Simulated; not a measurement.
# Vibrational spectrum of crystalline AgBr

AgBr in the cubic space group Fm3̄m; a = 5.584 Å. The phonons were computed with LDA by linear response on a 4 × 4 × 4 mesh of wavevectors (a plane-wave cutoff of 420 eV and 12 × 12 × 12 k-points), at the computed lattice constants. The density of states is smoothed a little.

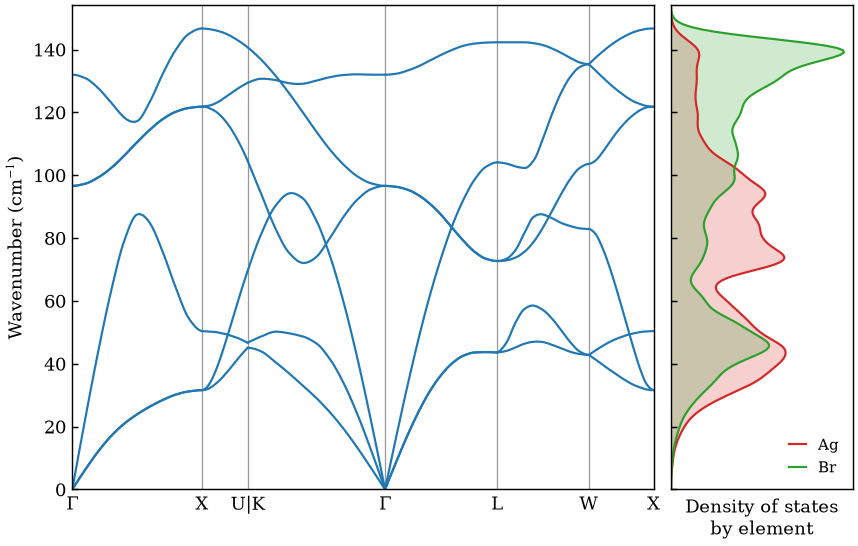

With two atoms in the primitive cell there are six branches, three of them acoustic. The highest frequency on these lines is 147 cm⁻¹, at X. Half of the modes lie below 84.0 cm⁻¹. The slopes of the acoustic branches next to Γ give speeds of sound towards X of 1.1 km/s for the two transverse waves and 3.8 km/s for the longitudinal one. At 300 K the thermal energy kT corresponds to 209 cm⁻¹; the harmonic heat capacity then reaches 98 % of the classical 3R per mole of atoms. Close to Γ the long-range electric field of the longitudinal optical vibrations matters: towards X the highest mode starts at 132 cm⁻¹, while without that field no zone-centre mode would lie above 96.6 cm⁻¹.

Run time: 5.2 min on 4 threads of Arm Neoverse V1, shared host (DFPT phonons, LDA, AgBr, 2 atoms, k-mesh 12×12×12, cutoff 420 eV, q-mesh 4×4×4).
